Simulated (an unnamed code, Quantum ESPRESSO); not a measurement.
# N (P6_3/mmc): what a setting does to the phonons, part 2 of 6

Which settings are enough for the phonons of N (P6_3/mmc)?

Quantum ESPRESSO 7.5; DFT LDA, scalar-relativistic, plane waves, PseudoDojo stringent norm-conserving pseudopotentials.

So far. Step 2 (A probe with smearing): A gap of 6.9 eV opens on this mesh, so the crystal is taken as an insulator; the start stands at -1.7 GPa. Step 4 (Ground state): The cell stands at -0.002 GPa, close enough for phonons. The relaxed cell has a = 3.515, c = 6.833 Å (conventional setting).

## (5) Zone-centre response

At q = 0 one unit cell holds all displacements; symmetry groups them into irreducible representations that are solved one by one. The response to a field gives ε∞ and the Born charges, which polar modes need.

ph.in reads:

```
phonons
&inputph
   prefix = 'x'
   outdir = './tmp'
   fildyn = 'g.dyn'
   tr2_ph = 1.0d-18
   epsil = .true.
/
0.000000000000 0.000000000000 0.000000000000
```

The run is started by

```
$ OMP_NUM_THREADS=1 mpirun -n 4 ph.x -nk 4 -in ph.in > ph.out
```

Output:

```text
[banners, grids, parts of the stress and lines that vanish by symmetry left out]
[banner, memory and clock lines left out]
Program PHONON v.7.5

     ./tmp/x.save/

     IMPORTANT: XC functional enforced from input :
     Exchange-correlation= PW
                           (   1   4   0   0   0   0   0)
     Any further DFT definition will be discarded
     Please, verify this is what you really want

     G-vector sticks info

     Reading collected, re-writing distributed wavefunctions in ./tmp/

     Number and degeneracy of irreps per q-point
       N         xq(1)         xq(2)         xq(3)   N irreps
       1   0.000000000   0.000000000   0.000000000       8
        1   1   2   2   1   1   2   2

     Calculation of q =    0.0000000   0.0000000   0.0000000

     phonons

     bravais-lattice index     =            0
     lattice parameter (alat)  =       6.6433  a.u.
     unit-cell volume          =     493.5506 (a.u.)^3
     number of atoms/cell      =            4
     number of atomic types    =            1
     kinetic-energy cut-off    =      84.0000  Ry
     charge density cut-off    =     336.0000  Ry
     convergence threshold     =      1.0E-18
     beta                      =       0.7000
     number of iterations used =            4
     Exchange-correlation= PW
                           (   1   4   0   0   0   0   0)

     celldm(1)=    6.64328  celldm(2)=    0.00000  celldm(3)=    0.00000
     celldm(4)=    0.00000  celldm(5)=    0.00000  celldm(6)=    0.00000

     crystal axes: (cart. coord. in units of alat)
               a(1) = (  1.0000  0.0000  0.0000 )
               a(2) = ( -0.5000  0.8660  0.0000 )
               a(3) = (  0.0000  0.0000  1.9438 )

     reciprocal axes: (cart. coord. in units 2 pi/alat)
               b(1) = (  1.0000  0.5774 -0.0000 )
               b(2) = (  0.0000  1.1547  0.0000 )
               b(3) = (  0.0000 -0.0000  0.5145 )

     Atoms inside the unit cell:

     Cartesian axes

     site n.  atom      mass           positions (alat units)
        1  N      14.0070   tau(    1) = (   -0.00000    0.57735    0.64211  )
        2  N      14.0070   tau(    2) = (   -0.00000    0.57735    0.32979  )
        3  N      14.0070   tau(    3) = (    0.50000    0.28868    1.61402  )
        4  N      14.0070   tau(    4) = (    0.50000    0.28868    1.30169  )

     Computing dynamical matrix for
                    q = (   0.0000000   0.0000000   0.0000000 )

     25 Sym.Ops. (with q -> -q+G )

     G cutoff =  375.6167  (  51429 G-vectors)     FFT grid: ( 40, 40, 80)
     number of k points=    21
                       cart. coord. in units 2pi/alat
        k(    1) = (   0.0000000   0.0000000   0.0000000), wk =   0.0138889
        k(    2) = (   0.0000000   0.0000000   0.1286137), wk =   0.0277778
        k(    3) = (   0.0000000   0.0000000  -0.2572273), wk =   0.0138889
        [... further k-points left out ...]

     PseudoPot. # 1 for N  read from file:
     ./pseudo/N.upf
     Pseudo is Norm-conserving + core correction, Zval =  5.0
     Using radial grid of 1058 points,  4 beta functions with:
                l(1) =   0
                l(2) =   0
                l(3) =   1
                l(4) =   1

     Mode symmetry, D_6h(6/mmm) point group:

     Electric field:
     Dielectric constant
     Born effective charges as d Force / d E

     Atomic displacements:
     There are    8 irreducible representations

     Representation     1      1 modes -  To be done

     Representation     2      1 modes -  To be done

     Representation     3      2 modes -  To be done

     Representation     4      2 modes -  To be done

     Representation     5      1 modes -  To be done

     Representation     6      1 modes -  To be done

     Representation     7      2 modes -  To be done

     Representation     8      2 modes -  To be done

     Alpha used in Ewald sum =   2.8000

     Electric Fields Calculation

      iter #   1   av.it.:   6.7
      thresh= 1.000E-02 alpha_mix =  0.700 |ddv_scf|^2 =  5.361E-07

      iter #   2   av.it.:  11.4
      thresh= 7.322E-05 alpha_mix =  0.700 |ddv_scf|^2 =  1.940E-06

      iter #   3   av.it.:   8.6
      thresh= 1.393E-04 alpha_mix =  0.700 |ddv_scf|^2 =  1.685E-09

      iter #   4   av.it.:  11.6
      thresh= 4.104E-06 alpha_mix =  0.700 |ddv_scf|^2 =  5.615E-11

      iter #   5   av.it.:  11.3
      thresh= 7.493E-07 alpha_mix =  0.700 |ddv_scf|^2 =  1.530E-12

      iter #   6   av.it.:  10.4
      thresh= 1.237E-07 alpha_mix =  0.700 |ddv_scf|^2 =  9.746E-14

      iter #   7   av.it.:  10.3
      thresh= 3.122E-08 alpha_mix =  0.700 |ddv_scf|^2 =  1.782E-17

      iter #   8   av.it.:  11.7
      thresh= 4.221E-10 alpha_mix =  0.700 |ddv_scf|^2 =  7.507E-20

     End of electric fields calculation

          Dielectric constant in cartesian axis

          (       1.665655038       0.000000001       0.000000000 )
          (       0.000000001       1.665655039      -0.000000000 )
          (       0.000000000      -0.000000000       2.036053058 )

          Effective charges (d Force / dE) in cartesian axis without acoustic sum rule applied (asr)

           atom    1  N     Mean Z*:        0.00010
      Ex  (        0.00017       -0.00000        0.00000 )
      Ey  (       -0.00000        0.00017        0.00000 )
      Ez  (       -0.00000        0.00000       -0.00006 )
           atom    2  N     Mean Z*:        0.00010
      Ex  (        0.00017       -0.00000       -0.00000 )
      Ey  (       -0.00000        0.00017       -0.00000 )
      Ez  (        0.00000       -0.00000       -0.00006 )
           atom    3  N     Mean Z*:        0.00010
      Ex  (        0.00017       -0.00000        0.00000 )
      Ey  (       -0.00000        0.00017       -0.00000 )
      Ez  (        0.00000        0.00000       -0.00006 )
           atom    4  N     Mean Z*:        0.00010
      Ex  (        0.00017       -0.00000       -0.00000 )
      Ey  (       -0.00000        0.00017        0.00000 )
      Ez  (       -0.00000        0.00000       -0.00006 )

          Effective charges Sum: Mean:        0.00038
              0.00070       -0.00000        0.00000
             -0.00000        0.00070        0.00000
             -0.00000        0.00000       -0.00026

          Effective charges (d Force / dE) in cartesian axis with asr applied:
           atom    1  N     Mean Z*:       -0.00000
      E*x (       -0.00000       -0.00000        0.00000 )
      E*y (       -0.00000       -0.00000        0.00000 )
      E*z (       -0.00000       -0.00000       -0.00000 )
           atom    2  N     Mean Z*:        0.00000
      E*x (       -0.00000       -0.00000       -0.00000 )
      E*y (       -0.00000        0.00000       -0.00000 )
      E*z (        0.00000       -0.00000       -0.00000 )
           atom    3  N     Mean Z*:        0.00000
      E*x (        0.00000        0.00000        0.00000 )
      E*y (        0.00000        0.00000       -0.00000 )
      E*z (        0.00000        0.00000        0.00000 )
           atom    4  N     Mean Z*:        0.00000
      E*x (        0.00000        0.00000       -0.00000 )
      E*y (        0.00000        0.00000        0.00000 )
      E*z (       -0.00000       -0.00000       -0.00000 )

     Representation #   1 mode #   1

     Self-consistent Calculation

      iter #   1   av.it.:   6.9
      thresh= 1.000E-02 alpha_mix =  0.700 |ddv_scf|^2 =  1.468E-06

      iter #   2   av.it.:  10.7
      thresh= 1.212E-04 alpha_mix =  0.700 |ddv_scf|^2 =  7.988E-08

      iter #   3   av.it.:  10.7
      thresh= 2.826E-05 alpha_mix =  0.700 |ddv_scf|^2 =  3.232E-10

      iter #   4   av.it.:  11.0
      thresh= 1.798E-06 alpha_mix =  0.700 |ddv_scf|^2 =  1.490E-11

      iter #   5   av.it.:  10.4
      thresh= 3.860E-07 alpha_mix =  0.700 |ddv_scf|^2 =  3.141E-14

      iter #   6   av.it.:  10.6
      thresh= 1.772E-08 alpha_mix =  0.700 |ddv_scf|^2 =  1.704E-16

[...]
End of self-consistent calculation

     Convergence has been achieved

     Representation #   2 mode #   2

     Self-consistent Calculation

[...]
End of self-consistent calculation

     Convergence has been achieved

     Representation #   3 modes #   3   4

     Self-consistent Calculation

[...]
End of self-consistent calculation

     Convergence has been achieved

     Representation #   4 modes #   5   6

     Self-consistent Calculation

[...]
End of self-consistent calculation

     Convergence has been achieved

     Representation #   5 mode #   7

     Self-consistent Calculation

[...]
End of self-consistent calculation

     Convergence has been achieved

     Representation #   6 mode #   8

     Self-consistent Calculation

[...]
End of self-consistent calculation

     Convergence has been achieved

     Representation #   7 modes #   9  10

     Self-consistent Calculation

[...]
End of self-consistent calculation

     Convergence has been achieved

     Representation #   8 modes #  11  12

     Self-consistent Calculation

      iter #   1   av.it.:   6.7
      thresh= 1.000E-02 alpha_mix =  0.700 |ddv_scf|^2 =  4.572E-08

      iter #   2   av.it.:  12.3
      thresh= 2.138E-05 alpha_mix =  0.700 |ddv_scf|^2 =  3.458E-10

      iter #   3   av.it.:  12.6
      thresh= 1.860E-06 alpha_mix =  0.700 |ddv_scf|^2 =  1.870E-11

      iter #   4   av.it.:  12.2
      thresh= 4.325E-07 alpha_mix =  0.700 |ddv_scf|^2 =  2.391E-14

      iter #   5   av.it.:  12.4
      thresh= 1.546E-08 alpha_mix =  0.700 |ddv_scf|^2 =  7.570E-17

      iter #   6   av.it.:  12.0
      thresh= 8.700E-10 alpha_mix =  0.700 |ddv_scf|^2 =  3.710E-18

      iter #   7   av.it.:  12.3
      thresh= 1.926E-10 alpha_mix =  0.700 |ddv_scf|^2 =  3.834E-21

     End of self-consistent calculation

     Convergence has been achieved

     Number of q in the star =    1
     List of q in the star:
          1   0.000000000   0.000000000   0.000000000

          Dielectric constant in cartesian axis

          (       1.665655038       0.000000001       0.000000000 )
          (       0.000000001       1.665655039      -0.000000000 )
          (       0.000000000      -0.000000000       2.036053058 )

          Effective charges (d Force / dE) in cartesian axis without acoustic sum rule applied (asr)

           atom    1  N     Mean Z*:        0.00010
      Ex  (        0.00017       -0.00000        0.00000 )
      Ey  (       -0.00000        0.00017        0.00000 )
      Ez  (       -0.00000        0.00000       -0.00006 )
           atom    2  N     Mean Z*:        0.00010
      Ex  (        0.00017       -0.00000       -0.00000 )
      Ey  (       -0.00000        0.00017       -0.00000 )
      Ez  (        0.00000       -0.00000       -0.00006 )
           atom    3  N     Mean Z*:        0.00010
      Ex  (        0.00017       -0.00000        0.00000 )
      Ey  (       -0.00000        0.00017       -0.00000 )
      Ez  (        0.00000        0.00000       -0.00006 )
           atom    4  N     Mean Z*:        0.00010
      Ex  (        0.00017       -0.00000       -0.00000 )
      Ey  (       -0.00000        0.00017        0.00000 )
      Ez  (       -0.00000        0.00000       -0.00006 )

          Effective charges Sum: Mean:        0.00038
              0.00070       -0.00000        0.00000
             -0.00000        0.00070        0.00000
             -0.00000        0.00000       -0.00026

          Effective charges (d Force / dE) in cartesian axis with asr applied:
           atom    1  N     Mean Z*:       -0.00000
      E*x (       -0.00000       -0.00000        0.00000 )
      E*y (       -0.00000       -0.00000        0.00000 )
      E*z (       -0.00000       -0.00000       -0.00000 )
           atom    2  N     Mean Z*:        0.00000
      E*x (       -0.00000       -0.00000       -0.00000 )
      E*y (       -0.00000        0.00000       -0.00000 )
      E*z (        0.00000       -0.00000       -0.00000 )
           atom    3  N     Mean Z*:        0.00000
      E*x (        0.00000        0.00000        0.00000 )
      E*y (        0.00000        0.00000       -0.00000 )
      E*z (        0.00000        0.00000        0.00000 )
           atom    4  N     Mean Z*:        0.00000
      E*x (        0.00000        0.00000       -0.00000 )
      E*y (        0.00000        0.00000        0.00000 )
      E*z (       -0.00000       -0.00000       -0.00000 )

     Diagonalizing the dynamical matrix

     q = (    0.000000000   0.000000000   0.000000000 )

 **************************************************************************
     freq (    1) =      -2.113342 [THz] =     -70.493495 [cm-1]
     freq (    2) =      -2.113342 [THz] =     -70.493495 [cm-1]
     freq (    3) =       0.033132 [THz] =       1.105165 [cm-1]
     freq (    4) =       0.033132 [THz] =       1.105165 [cm-1]
     freq (    5) =       0.049355 [THz] =       1.646305 [cm-1]
     freq (    6) =       2.461457 [THz] =      82.105362 [cm-1]
     freq (    7) =       2.461457 [THz] =      82.105362 [cm-1]
     freq (    8) =       2.828124 [THz] =      94.336060 [cm-1]
     freq (    9) =       3.234390 [THz] =     107.887637 [cm-1]
     freq (   10) =       3.234390 [THz] =     107.887637 [cm-1]
     freq (   11) =      70.853091 [THz] =    2363.404712 [cm-1]
     freq (   12) =      70.910146 [THz] =    2365.307867 [cm-1]
 **************************************************************************

     Mode symmetry, D_6h(6/mmm) point group:

     freq (   1-   2) =        -70.5  [cm-1]   --> E_2u
     freq (   3-   4) =          1.1  [cm-1]   --> E_1u            I
     freq (   5-   5) =          1.6  [cm-1]   --> A_2u            I
     freq (   6-   7) =         82.1  [cm-1]   --> E_2g            R
     freq (   8-   8) =         94.3  [cm-1]   --> B_1g
     freq (   9-  10) =        107.9  [cm-1]   --> E_1g            R
     freq (  11-  11) =       2363.4  [cm-1]   --> A_1g            R
     freq (  12-  12) =       2365.3  [cm-1]   --> B_2u
```

Read from the output:

* miss of the charge sum rule: 6.80e-4 e
* largest acoustic frequency at the zone centre before the sum rule: 1.65 cm⁻¹
* highest optical zone-centre mode (no LO-TO term): 2365 cm⁻¹
* lowest optical zone-centre mode: -70.49 cm⁻¹
* mean high-frequency dielectric constant: 1.789

Born charge (rows field, columns displacement), before the sum rule (e), principal values of the symmetric part by kind of site:

| atom | atoms with these values | low | middle | high | mean |
| --- | --- | --- | --- | --- | --- |
| N1 | 4 | -0.0001 | 0.0002 | 0.0002 | 0.0001 |

In full for N1:

```
 0.0002  0.0000  0.0000
 0.0000  0.0002  0.0000
 0.0000  0.0000 -0.0001
```

High-frequency dielectric tensor:

```
1.67 0.00 0.00
0.00 1.67 0.00
0.00 0.00 2.04
```

The acoustic modes at Γ come out as far as 1.6 cm⁻¹ from zero, where they should vanish, a small numerical error; the Born charges miss their sum rule by 6.8e-4 e, which is good. The lowest optical mode is imaginary, 70i cm⁻¹, an instability at this level and on this k mesh.

## (6) Modes with the sum rule

A rigid shift of the crystal must cost nothing, but grids and finite bases break this; the acoustic sum rule is imposed before the matrix is diagonalised again.

dynmat.in reads:

```
&input
   fildyn = 'g.dyn'
   asr = 'crystal'
   fileig = 'dynmat.eig'
   lperm = .true.
/
```

The run is started by

```
$ dynmat.x -in dynmat.in > dynmat.out
```

Output:

```text
[banner, memory and clock lines left out]
Program DYNMAT v.7.5

     Reading Dynamical Matrix from file g.dyn
     ...Force constants read
     ...epsilon and Z* read
     Acoustic Sum Rule: || Z*(ASR) - Z*(orig)|| =    5.111069E-04
     Acoustic Sum Rule: ||dyn(ASR) - dyn(orig)||=    3.400750E-06
     A direction for q was not specified:TO-LO splitting will be absent

     Polarizability (A^3 units)
     multiply by 0.791740 for Clausius-Mossotti correction
         3.874132    0.000000    0.000000
         0.000000    3.874132   -0.000000
         0.000000   -0.000000    6.029860

     IR activities are in (D/A)^2/amu units

# mode   [cm-1]    [THz]      IR
    1    -70.49   -2.1133    0.0000
    2    -70.49   -2.1133    0.0000
    3     -0.00   -0.0000    0.0000
    4      0.00    0.0000    0.0000
    5      0.00    0.0000    0.0000
    6     82.11    2.4615    0.0000
    7     82.11    2.4615    0.0000
    8     94.34    2.8281    0.0000
    9    107.89    3.2344    0.0000
   10    107.89    3.2344    0.0000
   11   2363.40   70.8531    0.0000
   12   2365.31   70.9101    0.0000

Electronic dielectric permittivity tensor (relative, adimensional)
         1.665655    0.000000    0.000000
         0.000000    1.665655   -0.000000
         0.000000   -0.000000    2.036053

 ... with zone-center polar mode contributions
         1.665655    0.000000    0.000000
         0.000000    1.665655    0.000000
         0.000000    0.000000    2.036053

[end of the log left out, with the tail of the file of modes that dynmat.x writes under the same name]
```

Unit eigenvectors of the mass-weighted matrix after the sum rule; no LO-TO term. Modes at Γ (negative means imaginary):

| mode | frequency (cm⁻¹) |
| --- | --- |
| 1 | -70.5 |
| 2 | -70.5 |
| 3 | 0.0 |
| 4 | 0.0 |
| 5 | 0.0 |
| 6 | 82.1 |
| 7 | 82.1 |
| 8 | 94.3 |
| 9 | 107.9 |
| 10 | 107.9 |
| 11 | 2363.4 |
| 12 | 2365.3 |

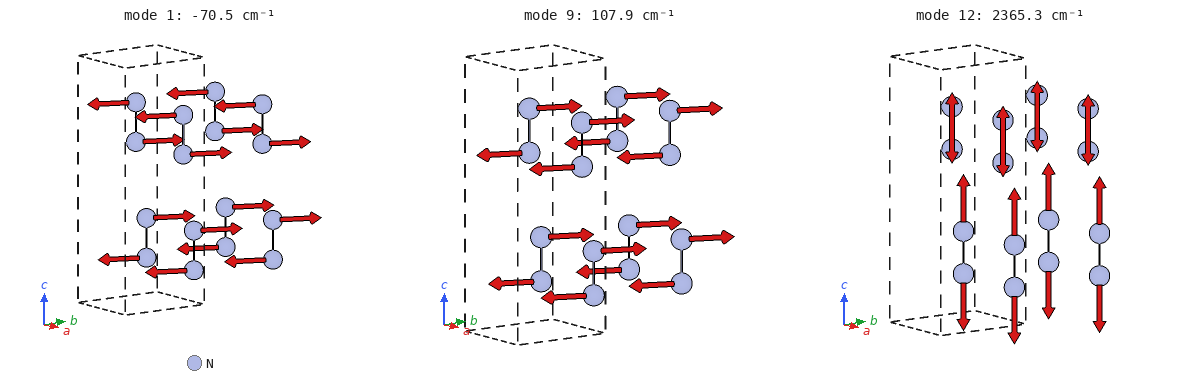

Displacement patterns of modes 1, 9 and 12 at Γ; arrows are exaggerated. 2×2×1 cells are drawn.

The rule moves no optical mode by more than 0.1 cm⁻¹.

[end of part 2 of 6]

[Host names and launcher messages were left out of these logs when they were recorded.]

[Logs are printed without paths, hosts, clocks, repeated set-up lines and the standing remarks that a program may print on its own settings, such as how far it seeks lower states.]

[Hosts, paths, dates, database ids (printed as entryN), source tags and the programs' standing remarks are cut or masked in the printed files.]
